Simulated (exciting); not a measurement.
# ZnS: the S K edge from the Bethe–Salpeter equation

Aim: the S K absorption edge of ZnS with the electron–hole interaction treated explicitly, and what each term of the kernel does.

Main program and level: exciting sodium; X-ray absorption, core-level Bethe-Salpeter equation, exchange and statically screened direct term, Tamm-Dancoff, all-electron LAPW+lo PBE.

The database entry behind the starting cell differs from later determinations by our own check (about 0.1 % short), so it need not match the best structure at ambient conditions.

### 1. The structure

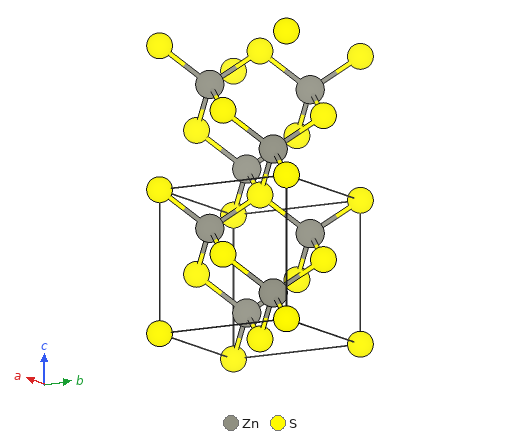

The cell as given, from a free direction (zinc grey, sulfur yellow). 1×1×2 cells are drawn. This picture shows the conventional cell, with its axes. Bonds to atoms that aren't drawn are left out. Some periodic images of atoms are drawn too.

Coordinates:

```cif
data_structure
_symmetry_space_group_name_H-M 'P 1'
_symmetry_Int_Tables_number 1
_cell_length_a 3.8212
_cell_length_b 3.8212
_cell_length_c 3.8212
_cell_angle_alpha 60.000
_cell_angle_beta 60.000
_cell_angle_gamma 60.000
_cell_volume 39.45
loop_
_atom_site_label
_atom_site_type_symbol
_atom_site_fract_x
_atom_site_fract_y
_atom_site_fract_z
_atom_site_occupancy
Zn1 Zn 0.75000 0.75000 0.75000 1
S2 S 0.00000 0.00000 0.00000 1
```

Differences between curves are given as r.m.s. difference over r.m.s. height.

### 2. The self-consistent potential

The species files are the program's own, with muffin-tin radii set in the input.

input.xml

```
<input>
  <title>ZnS</title>
  <structure speciespath="." autormt="false" epslat="1.0e-5">
    <crystal>
      <basevect>0.0000000000 5.1060399878 5.1060399878</basevect>
      <basevect>5.1060399878 0.0000000000 5.1060399878</basevect>
      <basevect>5.1060399878 5.1060399878 0.0000000000</basevect>
    </crystal>
    <species speciesfile="Zn.xml" rmt="2.240">
      <atom coord="0.7500000000 0.7500000000 0.7500000000"/>
    </species>
    <species speciesfile="S.xml" rmt="2.049">
      <atom coord="0.0000000000 0.0000000000 0.0000000000"/>
    </species>
  </structure>
  <groundstate do="fromscratch" xctype="GGA_PBE" ngridk="5 5 5" rgkmax="7" gmaxvr="14" nempty="8" swidth="0.001" maxscl="100" epsengy="1e-5"/>
</input>
```

Run with:

```
$ OMP_NUM_THREADS=1 mpirun -n 4 exciting
```

Log:

```text
EXCITING SODIUM started
********************************************************************************
* Ground-state run starting from atomic densities                              *
********************************************************************************
+ Starting initialization                                                      +
 Lattice vectors (cartesian) :
      0.0000000000      5.1060399878      5.1060399878
      5.1060399878      0.0000000000      5.1060399878
      5.1060399878      5.1060399878      0.0000000000
 Reciprocal lattice vectors (cartesian) :
     -0.6152698884      0.6152698884      0.6152698884
      0.6152698884     -0.6152698884      0.6152698884
      0.6152698884      0.6152698884     -0.6152698884
 Unit cell volume                           :     266.2457172692
 Brillouin zone volume                      :       0.9316589802
 Species :    1 (Zn)
     parameters loaded from                 :    Zn.xml
     name                                   :    zinc
     nuclear charge                         :     -30.00000000
     electronic charge                      :      30.00000000
     atomic mass                            :  119198.67800000
     muffin-tin radius                      :       2.24000000
     # of radial points in muffin-tin       :     350
     atomic positions (lattice) :
       1 :   0.00000000  0.00000000  0.00000000
 Species :    2 (S)
     parameters loaded from                 :    S.xml
     name                                   :    sulphur
     nuclear charge                         :     -16.00000000
     electronic charge                      :      16.00000000
     atomic mass                            :   58452.74216000
     muffin-tin radius                      :       2.04900000
     # of radial points in muffin-tin       :     300
     atomic positions (lattice) :
       1 :   0.25000000  0.25000000  0.25000000
 Total number of atoms per unit cell        :       2
 Spin treatment                             :    spin-unpolarised
 Number of Bravais lattice symmetries       :      48
 Number of crystal symmetries               :      24
 k-point grid                               :       5    5    5
 Total number of k-points                   :      14
 k-point set is reduced with crystal symmetries
 R^MT_min * |G+k|_max (rgkmax)              :       7.00000000
 Species with R^MT_min                      :       2 (S)
 Maximum |G+k| for APW functions            :       3.41630063
 Maximum |G| for potential and density      :      14.00000000
 G-vector grid sizes                        :      36    36    36
 Total number of G-vectors                  :   12339
 Maximum angular momentum used for
     APW functions                          :       8
     computing H and O matrix elements      :       8
     potential and density                  :       8
     inner part of muffin-tin               :       2
 Total nuclear charge                       :     -46.00000000
 Total electronic charge                    :      46.00000000
 Total core charge                          :      22.00000000
 Total valence charge                       :      24.00000000
 Number of empty states                     :       8
 Total number of valence states             :      21
 Maximum Hamiltonian size                   :     201
 Maximum number of plane-waves              :     185
 Total number of local-orbitals             :      16
 Exchange-correlation type                  :      20
     Perdew-Burke-Ernzerhof, Phys. Rev. Lett. 77, 3865 (1996)
     Generalised gradient approximation (GGA)
 Smearing scheme                            :    Gaussian
 Smearing width                             :       0.00100000
 Using multisecant Broyden potential mixing
+ Ending initialization                                                        +
********************************************************************************
* Groundstate module started                                                   *
********************************************************************************
 Output level for this task is set to normal
+ Self-consistent loop started                                                 +
 Density and potential initialised from atomic data
+ SCF iteration number :    1                                                  +
 Total energy                               :     -2193.26593616
 _______________________________________________________________
 Fermi energy                               :         0.14789049
 Kinetic energy                             :      2231.79765355
 Coulomb energy                             :     -4327.74684637
 Exchange energy                            :       -95.24142107
 Correlation energy                         :        -2.07532227
 DOS at Fermi energy (states/Ha/cell)       :         0.00000000
 Electron charges :
     core                                   :        22.00000000
     core leakage                           :         0.00040456
     valence                                :        24.00000000
     interstitial                           :         3.14779187
     charge in muffin-tin spheres :
                  atom     1    Zn          :        28.47065425
                  atom     2     S          :        14.38155389
     total charge in muffin-tins            :        42.85220813
     total charge                           :        46.00000000
 Estimated fundamental gap                  :         0.09134103
        valence-band maximum at    1      0.0000  0.0000  0.0000
     conduction-band minimum at    1      0.0000  0.0000  0.0000
[... further iterations ...]
| Convergence targets achieved. Performing final SCF iteration                 +
 Total energy                               :     -2195.37535128
 _______________________________________________________________
 Fermi energy                               :         0.15676612
 Kinetic energy                             :      2230.01308278
 Coulomb energy                             :     -4328.04602955
 Exchange energy                            :       -95.26350123
 Correlation energy                         :        -2.07890328
 DOS at Fermi energy (states/Ha/cell)       :         0.00000000
 Electron charges :
     core                                   :        22.00000000
     core leakage                           :         0.00040272
     valence                                :        24.00000000
     interstitial                           :         3.24791957
     charge in muffin-tin spheres :
                  atom     1    Zn          :        28.63765759
                  atom     2     S          :        14.11442284
     total charge in muffin-tins            :        42.75208043
     total charge                           :        46.00000000
 Estimated fundamental gap                  :         0.07708292
        valence-band maximum at    1      0.0000  0.0000  0.0000
     conduction-band minimum at    1      0.0000  0.0000  0.0000
+ Self-consistent loop stopped                                                 +
 STATE.OUT is written
********************************************************************************
* Groundstate module stopped                                                   *
********************************************************************************
 Total time spent (seconds)                 :        11.38
| EXCITING SODIUM stopped                                                      =
```

It took 14 s on 4 MPI ranks of Arm Neoverse V1, shared host.

The mesh shows a gap of 2.10 eV. Core levels (Dirac, from the valence top):

| atom | level | energy (eV) |
| --- | --- | --- |
| Zn | 2s1/2 | -1153.6 |
| Zn | 2p1/2 | -1015.4 |
| Zn | 2p3/2 | -991.5 |
| Zn | 3s1/2 | -124.9 |
| S | 1s1/2 | -2398.6 |
| S | 2s1/2 | -204.7 |
| S | 2p1/2 | -150.3 |
| S | 2p3/2 | -149.1 |

### 3. A richer basis for the empty states

Each species file gets more local orbitals, built from u and its energy derivative at 0.15 Ha and u at 0.9 Ha.

input.xml is that of step 2.

SPECIES.xml, added lines

```
<lo l="L">  <!-- L = 0, 1, 2 -->
  <wf matchingOrder="0" trialEnergy="0.1500" searchE="false"/>
  <wf matchingOrder="1" trialEnergy="0.1500" searchE="false"/>
  <wf matchingOrder="0" trialEnergy="0.9000" searchE="false"/>
</lo>
```

Run with:

```
$ OMP_NUM_THREADS=1 mpirun -n 4 exciting
```

Log:

```text
EXCITING SODIUM started
********************************************************************************
* Ground-state run starting from atomic densities                              *
********************************************************************************
+ Starting initialization                                                      +
[... lattice and species ...]
 Spin treatment                             :    spin-unpolarised
 Number of Bravais lattice symmetries       :      48
[...]
valence-band maximum at    1      0.0000  0.0000  0.0000
     conduction-band minimum at    1      0.0000  0.0000  0.0000
+ Self-consistent loop stopped                                                 +
 STATE.OUT is written
********************************************************************************
* Groundstate module stopped                                                   *
********************************************************************************
 Total time spent (seconds)                 :        15.98
| EXCITING SODIUM stopped                                                      =
[key lines of the parts left out:]
Total energy                               :     -2195.37613061
Fermi energy                               :         0.15734717
```

Elapsed: 16 s, on 4 MPI ranks.

Against the first ground state the total energy moves by -11 meV an atom and the gap by 0.00 eV.

(Part 1 of 3 ends here.)

[Banner, clock and machine lines of the logs are left out without a mark of their own.]

[Logs are printed without paths, hosts, clocks, repeated set-up lines and the standing remarks that a program may print on its own settings, such as how far it seeks lower states.]

[Hosts, paths, dates, database ids (printed as entryN), source tags and the programs' standing remarks are cut or masked in the printed files.]
